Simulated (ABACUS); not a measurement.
## Single-point calculation at one volume of an equation of state of MgO (part 1 of 2)

MgO (Fm-3m, 2 atoms in the cell), computed with Kohn-Sham DFT of a periodic cell, OLYP, GBRV ultrasoft 1.5 PBE, no spin polarisation (ABACUS 3.10.1).

The structure derives from a Materials Project entry. It belongs to a series of runs on one base structure; here: volume scaled by 0.98.

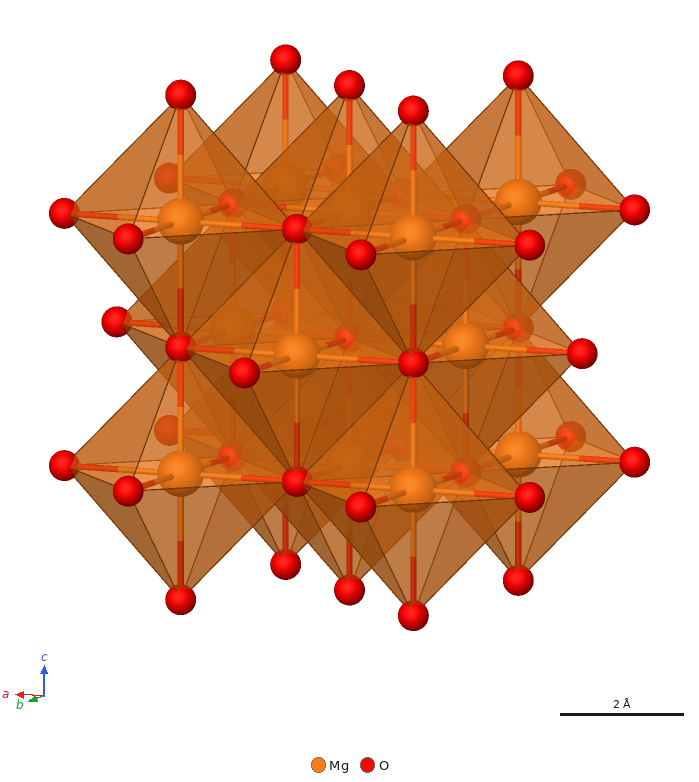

**Figure 1.** The structure as given in the input (polyhedral view of the cell 4 times as large as that of the calculation, set on its symmetry axes, seen at an oblique angle; polyhedra are completed across the faces of the cell).

## Summary

- outcome: converged
- space group (tolerance 0.01 Å): Fm-3m (225)
- electrons treated: 16
- free energy: −2151.8723 eV
- Fermi energy: 10.927 eV
- gap on the k-point mesh: 5.47 eV
- pressure: 13.17 GPa
- largest force (length of the vector): under 0.001 eV/Å
- hardware: 4 threads of Intel Xeon (Emerald Rapids), 16 GiB of memory available, shared host

The cell is under a pressure of 13.2 GPa at this level, so it is not at its equilibrium volume.

## The input
```
INPUT_PARAMETERS
suffix              MgO
calculation         scf
basis_type          pw
pseudo_dir          ./
symmetry            1
dft_functional      GGA_X_OPTX+GGA_C_LYP
ecutwfc             40
pseudo_rcut         10
nspin               1
nbands              12
ks_solver           dav
smearing_method     fd
smearing_sigma      0.00367493
scf_thr             1e-08
scf_nmax            100
mixing_type         broyden
mixing_beta         0.7
cal_force           1
cal_stress          1
ecutrho             320
kpar                4
```

## File STRU
```
ATOMIC_SPECIES
Mg 24.3050 mg_pbe_v1.4.uspp.F.UPF
O 15.9990 o_pbe_v1.2.uspp.F.UPF

LATTICE_CONSTANT
5.5665734302

LATTICE_VECTORS
0.0000000000 0.7071067812 0.7071067812
0.7071067812 0.0000000000 0.7071067812
0.7071067812 0.7071067812 0.0000000000

ATOMIC_POSITIONS
Cartesian

Mg
0.0
1
0.0000000000 0.0000000000 0.0000000000 1 1 1

O
0.0
1
0.7071067812 0.7071067812 0.7071067812 1 1 1
```

## File KPT
```
K_POINTS
0
Gamma
9 9 9 0 0 0
```

Run as:
```bash
OMP_NUM_THREADS=1 mpirun -np 4 abacus > log
```

## What the program printed
```
ABACUS v3.10.1

               Atomic-orbital Based Ab-initio Computation at UStc

 ------------------------------------------------------------------------------------

 READING GENERAL INFORMATION
                           global_out_dir = OUT.MgO/
                           global_in_card = INPUT
                               pseudo_dir = ./
                              orbital_dir =
                                    DSIZE = 4
                                    GSIZE = 1

 READING UNITCELL INFORMATION
                                    ntype = 2
                  lattice constant (Bohr) = 5.56657
              lattice constant (Angstrom) = 2.9457

 READING ATOM TYPE 1
                               atom label = Mg
                      L=0, number of zeta = 1
                      L=1, number of zeta = 1
                      L=2, number of zeta = 1
             number of atom for this type = 1

 READING ATOM TYPE 2
                               atom label = O
                      L=0, number of zeta = 1
                      L=1, number of zeta = 1
                      L=2, number of zeta = 1
             number of atom for this type = 1

                        TOTAL ATOM NUMBER = 2
CARTESIAN COORDINATES ( UNIT =       5.566573430200 Bohr ).
    atom                   x                   y                   z     mag                  vx                  vy                  vz
tauc_Mg1            0.0000000000        0.0000000000        0.0000000000  0.0000        0.0000000000        0.0000000000        0.0000000000
tauc_O1            0.7071067812        0.7071067812        0.7071067812  0.0000        0.0000000000        0.0000000000        0.0000000000

                          Volume (Bohr^3) = 121.969
                             Volume (A^3) = 18.0739

 Lattice vectors: (Cartesian coordinate: in unit of a_0)
                   +0           +0.707107           +0.707107
            +0.707107                  +0           +0.707107
            +0.707107           +0.707107                  +0
 Reciprocal vectors: (Cartesian coordinate: in unit of 2 pi/a_0)
            -0.707107           +0.707107           +0.707107
            +0.707107           -0.707107           +0.707107
            +0.707107           +0.707107           -0.707107
 The esolver type has been set to : ksdft_pw

                PAO radial cut off (Bohr) = 10

 Read in pseudopotential file is mg_pbe_v1.4.uspp.F.UPF
                     pseudopotential type = US
          exchange-correlation functional = PBE
                 nonlocal core correction = 0
                        valence electrons = 10
                                     lmax = 2
                           number of zeta = 3
                     number of projectors = 7
                           L of projector = 0
                           L of projector = 0
                           L of projector = 0
                           L of projector = 1
                           L of projector = 1
                           L of projector = 2
                           L of projector = 2
 XC functional updated to : GGA_X_OPTX+GGA_C_LYP
          exchange-correlation functional = GGA_X_OPTX+GGA_C_LYP
                PAO radial cut off (Bohr) = 10

 Read in pseudopotential file is o_pbe_v1.2.uspp.F.UPF
                     pseudopotential type = US
          exchange-correlation functional = PBE
                 nonlocal core correction = 1
                        valence electrons = 6
                                     lmax = 2
                           number of zeta = 2
                     number of projectors = 5
                           L of projector = 0
                           L of projector = 0
                           L of projector = 1
                           L of projector = 1
                           L of projector = 2
 XC functional updated to : GGA_X_OPTX+GGA_C_LYP
          exchange-correlation functional = GGA_X_OPTX+GGA_C_LYP
     initial pseudo atomic orbital number = 9

 SETUP THE ELECTRONS NUMBER
            electron number of element Mg = 10
      total electron number of element Mg = 10
             electron number of element O = 6
       total electron number of element O = 6
            AUTOSET number of electrons:  = 16
                           occupied bands = 8
                                   NBANDS = 12
                                   NLOCAL = 18

%%%%%%%%%%%%%%%%%%%%%%%%%%%%%%%%%%%%%%%%%%%%%%%%%%%%%%%%%%%%%%%%%%%%%%%%%%%%%%%%%%%%%%%%%%%%%%%%%%%%%%%%%%
 Warning: the number of valence electrons in pseudopotential > 2 for Mg: [Ne] 3s2
 Pseudopotentials with additional electrons can yield (more) accurate outcomes, but may be less efficient.
 If you're confident that your chosen pseudopotential is appropriate, you can safely ignore this warning.
%%%%%%%%%%%%%%%%%%%%%%%%%%%%%%%%%%%%%%%%%%%%%%%%%%%%%%%%%%%%%%%%%%%%%%%%%%%%%%%%%%%%%%%%%%%%%%%%%%%%%%%%%%

 SETUP THE PLANE WAVE BASIS
 energy cutoff for charge/potential (unit:Ry) = 160
            fft grid for charge/potential = [ 24, 24, 24 ]
                        fft grid division = [ 1, 1, 1 ]
        big fft grid for charge/potential = [ 32, 32, 32 ]
                                     nbxx = 32768
                                     nrxx = 13824

 SETUP PLANE WAVES FOR CHARGE/POTENTIAL
                    number of plane waves = 4279
                         number of sticks = 349

 PARALLEL PW FOR CHARGE/POTENTIAL
     PROC   COLUMNS(POT)             PW
        1            349           4279
 --------------- sum -------------------
        1            349           4279
                            number of |g| = 86
                                  max |g| = 125.5
                                  min |g| = 0

 energy cutoff for dense charge/potential (unit:Ry) = 320
      fft grid for dense charge/potential = [ 32, 32, 32 ]
                                     nrxx = 32768

 SETUP PLANE WAVES FOR dense CHARGE/POTENTIAL
                    number of plane waves = 11791
                         number of sticks = 673

 PARALLEL PW FOR dense CHARGE/POTENTIAL
     PROC   COLUMNS(POT)             PW
        1            673          11791
 --------------- sum -------------------
        1            673          11791
                            number of |g| = 169
                                  max |g| = 250
                                  min |g| = 0

----------- Double Check Mixing Parameters Begin ------------
mixing_type: broyden
mixing_beta: 0.7
mixing_gg0: 1
mixing_gg0_min: 0.1
mixing_ndim: 8
----------- Double Check Mixing Parameters End ------------

 LATTICE VECTORS: (CARTESIAN COORDINATE: IN UNIT OF A0)
                   +0           +0.707107           +0.707107
            +0.707107                  +0           +0.707107
            +0.707107           +0.707107                  +0
                       right hand lattice = 1
                                   NORM_A = 1
                                   NORM_B = 1
                                   NORM_C = 1
                           ALPHA (DEGREE) = 60
                           BETA  (DEGREE) = 60
                           GAMMA (DEGREE) = 60

 The lattice vectors have been changed (STRU_SIMPLE.cif)

(for optimal symmetric configuration:)
                             BRAVAIS TYPE = 3
                     BRAVAIS LATTICE NAME = 03. Cubic F (face-centered)
                                    ibrav = 3
                                    IBRAV = 3
                                  BRAVAIS = FACE CENTERED CUBIC
                       LATTICE CONSTANT A = 1.41421
Original cell was already a primitive cell.
                        ROTATION MATRICES = 48
              PURE POINT GROUP OPERATIONS = 48
                   SPACE GROUP OPERATIONS = 48
                              POINT GROUP = O_h
               POINT GROUP IN SPACE GROUP = O_h

 SETUP K-POINTS
                                    nspin = 1
                   Input type of k points = Monkhorst-Pack(Gamma)
                                   nkstot = 729
                       right hand lattice = 1
(for reciprocal lattice: )
                             BRAVAIS TYPE = 2
                     BRAVAIS LATTICE NAME = 02. Cubic I (body-centered)
                                    ibrav = 2
                       right hand lattice = 1
(for k-lattice: )
                             BRAVAIS TYPE = 2
                     BRAVAIS LATTICE NAME = 02. Cubic I (body-centered)
                                    ibrav = 2
                       right hand lattice = 1
                        ROTATION MATRICES = 48
                               nkstot_ibz = 35
K-POINTS REDUCTION ACCORDING TO SYMMETRY
     IBZ    DIRECT_X    DIRECT_Y    DIRECT_Z  WEIGHT  ibz2bz
       1  0.00000000  0.00000000  0.00000000  0.0014       0
       2  0.11111111  0.11111111  0.11111111  0.0110       1
       3  0.22222222  0.22222222  0.22222222  0.0110       2
       4  0.33333333  0.33333333  0.33333333  0.0110       3
       5  0.44444444  0.44444444  0.44444444  0.0110       4
       6  0.11111111  0.11111111  0.00000000  0.0082      10
       7  0.22222222  0.22222222  0.11111111  0.0329      11
       8  0.33333333  0.33333333  0.22222222  0.0329      12
       9  0.44444444  0.44444444  0.33333333  0.0329      13
      10 -0.44444444  0.44444444  0.44444444  0.0329      14
      11  0.44444444  0.33333333  0.33333333  0.0329      15
      12  0.22222222  0.22222222  0.33333333  0.0329      16
      13  0.22222222  0.11111111  0.11111111  0.0165      17
      14  0.22222222  0.22222222  0.00000000  0.0082      20
      15  0.33333333  0.11111111  0.33333333  0.0329      21
      16  0.44444444  0.44444444  0.22222222  0.0329      22
      17 -0.33333333  0.44444444  0.44444444  0.0329      23
      18 -0.44444444  0.33333333  0.33333333  0.0329      24
      19  0.44444444  0.22222222  0.22222222  0.0165      25
      20  0.33333333  0.33333333  0.00000000  0.0082      30
      21  0.44444444  0.44444444  0.11111111  0.0329      31
      22 -0.22222222  0.44444444  0.44444444  0.0329      32
      23 -0.33333333  0.33333333  0.33333333  0.0165      33
      24  0.44444444  0.44444444  0.00000000  0.0082      40
      25 -0.11111111  0.44444444  0.44444444  0.0165      41
      26  0.33333333  0.11111111  0.22222222  0.0329     102
      27  0.44444444  0.33333333  0.22222222  0.0658     103
      28 -0.44444444  0.44444444  0.33333333  0.0658     104
      29  0.44444444  0.33333333  0.11111111  0.0329     112
      30 -0.44444444  0.44444444  0.22222222  0.0658     113
[... 5 further k points ...]

                               nkstot now = 35
[... K-POINTS DIRECT COORDINATES: 35 rows ...]

           k-point number in this process = 9
       minimum distributed K point number = 8
[... stars of the k points ...]

[... K-POINTS CARTESIAN COORDINATES: 9 rows ...]

[... K-POINTS DIRECT COORDINATES: 9 rows ...]

 SETUP PLANE WAVES FOR WAVE FUNCTIONS
     energy cutoff for wavefunc (unit:Ry) = 40
              fft grid for wave functions = [ 24, 24, 24 ]
                    number of plane waves = 701
                         number of sticks = 109

 PARALLEL PW FOR WAVE FUNCTIONS
     PROC   COLUMNS(POT)             PW
        1            109            701
 --------------- sum -------------------
        1            109            701
```
